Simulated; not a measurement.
# Levels of theory for the phonons of Na2WO4 (Fd-3m), part 3 of 3

Which level is worth its cost for the vibrations of Na2WO4 (Fd-3m)?

DFT PBEsol, scalar-relativistic, plane waves, PAW; PAW set soft_1 (the session's first sound run).

So far, highest optical mode at the zone centre (no LO-TO term) (cm⁻¹): step 4 (phonons at this level, cutoff 420 eV, level PBEsol, PAW …) 925.

## 6. Phonons at this level, cutoff 420 eV, level LDA, PAW; PAW set soft 1

Level of this step: DFT LDA, scalar-relativistic, plane waves, PAW; PAW set soft_1.

Phonons at this level's own cell.

input.yaml

```yaml
crystal:
  lattice:
    - [0.0, 4.4653981387, 4.4653981387]
    - [4.4653981387, 0.0, 4.4653981387]
    - [4.4653981387, 4.4653981387, 0.0]
  atoms:
    - { symbol: Na, position: [0.625, 0.625, 0.625] }
    - { symbol: Na, position: [0.125, 0.625, 0.625] }
    - { symbol: Na, position: [0.625, 0.625, 0.125] }
    - { symbol: Na, position: [0.625, 0.125, 0.625] }
    - { symbol: W, position: [0.0, 0.0, 0.0] }
    - { symbol: W, position: [0.25, 0.25, 0.25] }
    - { symbol: O, position: [0.8850872467, 0.8850872467, 0.8850872467] }
    - { symbol: O, position: [0.9052617401, 0.3649127533, 0.3649127533] }
    - { symbol: O, position: [0.8850872467, 0.8850872467, 0.3447382599] }
    - { symbol: O, position: [0.3649127533, 0.9052617401, 0.3649127533] }
    - { symbol: O, position: [0.3447382599, 0.8850872467, 0.8850872467] }
    - { symbol: O, position: [0.3649127533, 0.3649127533, 0.3649127533] }
    - { symbol: O, position: [0.8850872467, 0.3447382599, 0.8850872467] }
    - { symbol: O, position: [0.3649127533, 0.3649127533, 0.9052617401] }
kpoints:
  mp_grid: { grid: [4, 4, 4] }
hamiltonian:
  xc: lda
  pseudopotentials: { kind: paw, paw: { folder: soft_1 }, xc_functional: pbe }
scf:
  occupations: { method: fixed }
output:
  eigenvalues: true
phonons:
  method: dfpt
  dielectric: true
  rigid_motions: translations
  raman: true
```

Run with:

```
$ dft run input.yaml --threads 16 --pin off --max-ram 61440MiB --backend cuda --events-out ev --progress --plain --runs-dir out
```

Numbers of over 12 decimals in the logs are rounded to 6 here.

What it wrote:

```text
[...]
Crystal: 14 atoms, lattice volume = 178.078 Å³
Basis set: ecut = 420 eV, 3479 PW (Γ), exchange–correlation on 96×96×96 points (8 copies of the dense FFT grid, shifted against one another)
Bands: 70, of which v1, the nominal top of the filled ones, is band 56 counted from 1 (55 counted from 0)
Symmetry: 48 space group operations
k-points: 24 of 64 (irreducible under 2 space group operations, time reversal used)
[...]
371.88      3             0.0000                 1.7125           0.750
        381.41      2             0.0000                 0.0000               —
        825.56      3             0.0000                46.4676           0.750
        839.67      2            54.6579                 0.0000               —
        907.59      1            30.8987                 0.0000               —
        938.34      1             0.0000                 0.0000               —
        943.01      1             0.0000               327.6507           0.000
[key lines of the parts left out:]
SCF converged after 11 iterations
```

Elapsed: 14 s, on 1 × NVIDIA GB200 with 16 threads of Arm Neoverse V2, shared host; peak memory 2.6 GiB; 90 s of CPU time.

The highest optical mode at the zone centre (no LO-TO term) is 943.0 cm⁻¹, +18.0 cm⁻¹ against the base run, at a volume -5.8 % from the base. Acoustic zeros apart, the lowest mode solved is real, 96.5 cm⁻¹.

## 7. Relaxation at the next level, cutoff 500 eV, level r2SCAN, PAW; PAW set soft 1

The meta-GGA r2SCAN uses the kinetic energy density and often gives cells nearer experiment than a GGA. The cell is relaxed at this level first, starting from the base cell; the level goes from PBEsol, PAW; PAW set soft_1 to r2SCAN, PAW; PAW set soft_1, with a cutoff of 500 eV.

This step: DFT r2SCAN, scalar-relativistic, plane waves, PAW; PAW set soft_1.

input.yaml

```yaml
crystal:
  lattice:
    - [0.0, 4.5546194265, 4.5546194265]
    - [4.5546194265, 0.0, 4.5546194265]
    - [4.5546194265, 4.5546194265, 0.0]
  atoms:
    - { symbol: Na, position: [0.625, 0.625, 0.625] }
    - { symbol: Na, position: [0.125, 0.625, 0.625] }
    - { symbol: Na, position: [0.625, 0.625, 0.125] }
    - { symbol: Na, position: [0.625, 0.125, 0.625] }
    - { symbol: W, position: [0.0, 0.0, 0.0] }
    - { symbol: W, position: [0.25, 0.25, 0.25] }
    - { symbol: O, position: [0.8867284358, 0.8867284358, 0.8867284358] }
    - { symbol: O, position: [0.9101853073, 0.3632715642, 0.3632715642] }
    - { symbol: O, position: [0.8867284358, 0.8867284358, 0.3398146927] }
    - { symbol: O, position: [0.3632715642, 0.9101853073, 0.3632715642] }
    - { symbol: O, position: [0.3398146927, 0.8867284358, 0.8867284358] }
    - { symbol: O, position: [0.3632715642, 0.3632715642, 0.3632715642] }
    - { symbol: O, position: [0.8867284358, 0.3398146927, 0.8867284358] }
    - { symbol: O, position: [0.3632715642, 0.3632715642, 0.9101853073] }
kpoints:
  mp_grid: { grid: [4, 4, 4] }
hamiltonian:
  xc: r2scan
  pseudopotentials: { kind: paw, paw: { folder: soft_1 } }
scf:
  occupations: { method: fixed }
output:
  forces: true
  stress: true
  eigenvalues: true
relax:
  adjacent_minimum: "off"
  f_tol: 0.001
  max_steps: 60
  cell: { stress_tol: 0.01 }
```

What it wrote:

```text
[...]
Crystal: 14 atoms, lattice volume = 188.967 Å³
Basis set: ecut = 500 eV, 4813 PW (Γ), exchange–correlation on 192×192×192 points (64 copies of the dense FFT grid, shifted against one another)
Bands: 70, of which v1, the nominal top of the filled ones, is band 56 counted from 1 (55 counted from 0)
Symmetry: 48 space group operations
[...]
k-points: 8 of 64
[...]
- { symbol: W, position: [0, 0, 0] }
    - { symbol: W, position: [0.25, 0.25, 0.25] }
    - { symbol: O, position: [0.886673, 0.886673, 0.886673] }
    - { symbol: O, position: [0.910020, 0.363327, 0.363327] }
    - { symbol: O, position: [0.886673, 0.886673, 0.339980] }
    - { symbol: O, position: [0.363327, 0.910020, 0.363327] }
    - { symbol: O, position: [0.339980, 0.886673, 0.886673] }
    - { symbol: O, position: [0.363327, 0.363327, 0.363327] }
    - { symbol: O, position: [0.886673, 0.339980, 0.886673] }
    - { symbol: O, position: [0.363327, 0.363327, 0.910020] }
[key lines of the parts left out:]
SCF converged after 6 iterations
P = ⅓ Tr σ = 0.0020 GPa (0.020 kbar)
```

Wall time 2.8 s (1 × NVIDIA GB200 with 16 threads); peak memory 1.2 GiB.

The steps of the relaxation:

```
step  energy less that of the first step (eV)  largest force component (eV/Å)  pressure (GPa)  volume (Å³)
   1                                   0.0000                          0.0795           -0.89       188.97
   2                                  -0.0034                          0.0117           -0.07       188.10
   3                                  -0.0038                          0.0021            0.00       187.70
   4                                  -0.0038                          0.0000            0.00       187.65
   5                                  -0.0032                          0.0001            0.00       187.65
```

The log counts 1 steps on a newly chosen plane-wave basis, not all of them marked here; energy and pressure can jump at such steps.

The run keeps the 48 symmetry operations that it works with, so distortions that break them were not tested.

```
conventional cell, symmetrised  before  after  change
                         a (Å)   9.109  9.088  -0.2 %
                         b (Å)   9.109  9.088  -0.2 %
                         c (Å)   9.109  9.088  -0.2 %
              volume (Å³/atom)   13.50  13.40  -0.7 %
```

This step gave:

```yaml
pressure: 0.002047 GPa
gap_on_the_k_mesh: 5.731 eV
volume_per_atom: 13.40 Å³
direct_gap_on_mesh: 5.761 eV
```

The volume is 13.40 Å³/atom, -0.7 % against the base level.

## 8. Phonons at this level, cutoff 500 eV, level r2SCAN, PAW; PAW set soft 1

Phonons at this level's own cell.

input.yaml

```yaml
crystal:
  lattice:
    - [0.0, 4.5440184451, 4.5440184451]
    - [4.5440184451, 0.0, 4.5440184451]
    - [4.5440184451, 4.5440184451, 0.0]
  atoms:
    - { symbol: Na, position: [0.625, 0.625, 0.625] }
    - { symbol: Na, position: [0.125, 0.625, 0.625] }
    - { symbol: Na, position: [0.625, 0.625, 0.125] }
    - { symbol: Na, position: [0.625, 0.125, 0.625] }
    - { symbol: W, position: [0.0, 0.0, 0.0] }
    - { symbol: W, position: [0.25, 0.25, 0.25] }
    - { symbol: O, position: [0.886673286, 0.886673286, 0.886673286] }
    - { symbol: O, position: [0.910019858, 0.363326714, 0.363326714] }
    - { symbol: O, position: [0.886673286, 0.886673286, 0.339980142] }
    - { symbol: O, position: [0.363326714, 0.910019858, 0.363326714] }
    - { symbol: O, position: [0.339980142, 0.886673286, 0.886673286] }
    - { symbol: O, position: [0.363326714, 0.363326714, 0.363326714] }
    - { symbol: O, position: [0.886673286, 0.339980142, 0.886673286] }
    - { symbol: O, position: [0.363326714, 0.363326714, 0.910019858] }
kpoints:
  mp_grid: { grid: [4, 4, 4] }
hamiltonian:
  xc: r2scan
  pseudopotentials: { kind: paw, paw: { folder: soft_1 } }
scf:
  occupations: { method: fixed }
output:
  eigenvalues: true
phonons:
  method: dfpt
  dielectric: true
  rigid_motions: translations
```

What it wrote:

```text
[...]
Crystal: 14 atoms, lattice volume = 187.651 Å³
Basis set: ecut = 500 eV, 4693 PW (Γ), exchange–correlation on 480×480×480 points (1000 copies of the dense FFT grid, shifted against one another)
Bands: 70, of which v1, the nominal top of the filled ones, is band 56 counted from 1 (55 counted from 0)
Symmetry: 48 space group operations
k-points: 24 of 64 (irreducible under 2 space group operations, time reversal used)
[...]
ω (cm⁻¹)  modes    IR ((D/Å)²/amu)
[...]
optical modes at Γ + LO–TO along q̂ = [1.0000, 0.0000, 0.0000]:
      ω (cm⁻¹)  modes    IR ((D/Å)²/amu)
[...]
optical modes at Γ + LO–TO along q̂ = [0.0000, 1.0000, 0.0000]:
      ω (cm⁻¹)  modes    IR ((D/Å)²/amu)
[...]
optical modes at Γ + LO–TO along q̂ = [0.0000, 0.0000, 1.0000]:
      ω (cm⁻¹)  modes    IR ((D/Å)²/amu)
[...]
830.10      2            56.3529
        902.71      1            32.0375
        936.19      1             0.0000
        941.39      1             0.0000
[key lines of the parts left out:]
SCF converged after 11 iterations
```

Elapsed: 17 s, on 1 × NVIDIA GB200 with 16 threads; peak memory 31 GiB; 2.7 min of CPU time.

Without the LO-TO term. Patterns of degenerate modes are one choice out of their space. Modes at Γ, with each element's share of the kinetic energy; the lowest 24 and highest 6 of 42:

```
mode  frequency (cm⁻¹)  symmetry  Na %  W %  O %
   1               0.0  acoustic    16   63   22
   2               0.0  acoustic    16   63   22
   3               0.0  acoustic    16   63   22
   4              95.5       T2g     0   82   18
   5              95.5       T2g     0   82   18
   6              95.5       T2g     0   82   18
   7             130.9       T2u    73    0   27
   8             130.9       T2u    73    0   27
   9             130.9       T2u    73    0   27
  10             170.2       T1u    80   16    4
  11             170.2       T1u    80   16    4
  12             170.2       T1u    80   16    4
  13             175.7       T1g     0    0  100
  14             175.7       T1g     0    0  100
  15             175.7       T1g     0    0  100
  16             206.7        Eu    99    0    1
  17             206.7        Eu    99    0    1
  18             229.8       T1u    95    2    3
  19             229.8       T1u    95    2    3
  20             229.8       T1u    95    2    3
  21             244.5       T2u    27    0   73
  22             244.5       T2u    27    0   73
  23             244.5       T2u    27    0   73
  24             285.3       A2u   100    0    0
  37             814.4       T2g     0   12   88
  38             830.1       T1u     0   12   88
  39             830.1       T1u     0   12   88
  40             830.1       T1u     0   12   88
  41             936.2       A2u     0    0  100
  42             941.4       A1g     0    0  100
```

The highest optical mode at the zone centre (no LO-TO term) is 941.4 cm⁻¹, +16.4 cm⁻¹ against the base run, at a volume -0.7 % from the base. Acoustic zeros apart, the lowest mode solved is real, 95.5 cm⁻¹.

## 9. Side by side

Times are for 1 × NVIDIA GB200 with 16 threads of Arm Neoverse V2, shared host. The series side by side:

```
no.                        level  highest optical mode at the zone centre (no LO-TO term) (cm⁻¹)  volume per atom (Å³)  lowest optical zone-centre mode (cm⁻¹)  time  memory (GiB)
  1  PBEsol, PAW; PAW set soft_1                                                           925.0                 13.50                                    88.8  15 s           2.7
  2     LDA, PAW; PAW set soft_1                                                           943.0                 12.72                                   96.45  14 s           2.6
  3  r2SCAN, PAW; PAW set soft_1                                                           941.4                 13.40                                   95.47  17 s            31
```

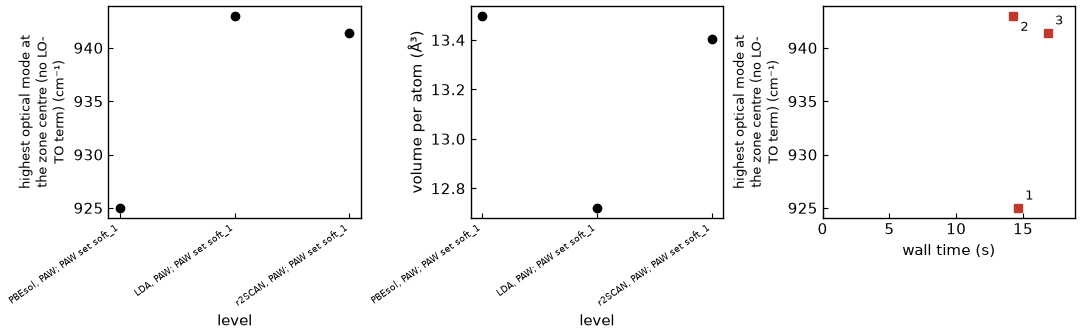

The series as plots; the last panel sets the first result against cost, with the runs numbered as in the table.

## 10. The ladder

All rungs together, with their cost.

Cost is the CPU time of the rung's last relaxation and its phonon run, which differ in method or in what they compute, so the costs are not like for like, without the time of the graphics card. Ladder, by row:

```
                      level  volume (Å³/atom)  gap on mesh (eV)  highest optical mode at Γ (cm⁻¹)  lowest solved mode, acoustic zeros apart (cm⁻¹)  highest frequency (cm⁻¹)  zero-point energy (eV/cell)  mean ε∞  core-minutes
PBEsol, PAW; PAW set soft_1              13.5             4.977                               925                                             88.8                         –                            –    2.864           1.8
   LDA, PAW; PAW set soft_1             12.72             5.108                               943                                             96.5                         –                            –    2.949           1.7
r2SCAN, PAW; PAW set soft_1              13.4             5.731                             941.4                                             95.5                         –                            –    2.731           2.8
```

## 11. Results

- highest optical mode at the zone centre (no LO-TO term), PBEsol, PAW; PAW set soft_1: 925 cm⁻¹
- highest optical mode at the zone centre (no LO-TO term), LDA, PAW; PAW set soft_1: 943 cm⁻¹
- highest optical mode at the zone centre (no LO-TO term), r2SCAN, PAW; PAW set soft_1: 941 cm⁻¹

Across the rungs the highest optical mode at the zone centre (no LO-TO term) spans 925 cm⁻¹ (PBEsol, PAW; PAW set soft_1) to 943 cm⁻¹ (LDA, PAW; PAW set soft_1), a spread of 1.9 % of the base value, while the cell spans 12.72 (LDA, PAW; PAW set soft_1) to 13.50 Å³/atom (PBEsol, PAW; PAW set soft_1). The lowest optical mode at Γ spans 89 cm⁻¹ (PBEsol, PAW; PAW set soft_1) to 96 cm⁻¹ (LDA, PAW; PAW set soft_1). Spin-orbit coupling is left out, which can matter for the heavy elements here. The PAW files were made for PBE and serve the other functionals too. These are harmonic frequencies at zero temperature: anharmonic shifts, linewidths and thermal expansion are left out.

[Logs are printed without paths, hosts, clocks, repeated set-up lines and the standing remarks that a program may print on its own settings, such as how far it seeks lower states.]

[Hosts, paths, dates, database ids (printed as entryN), source tags and the programs' standing remarks are cut or masked in the printed files.]
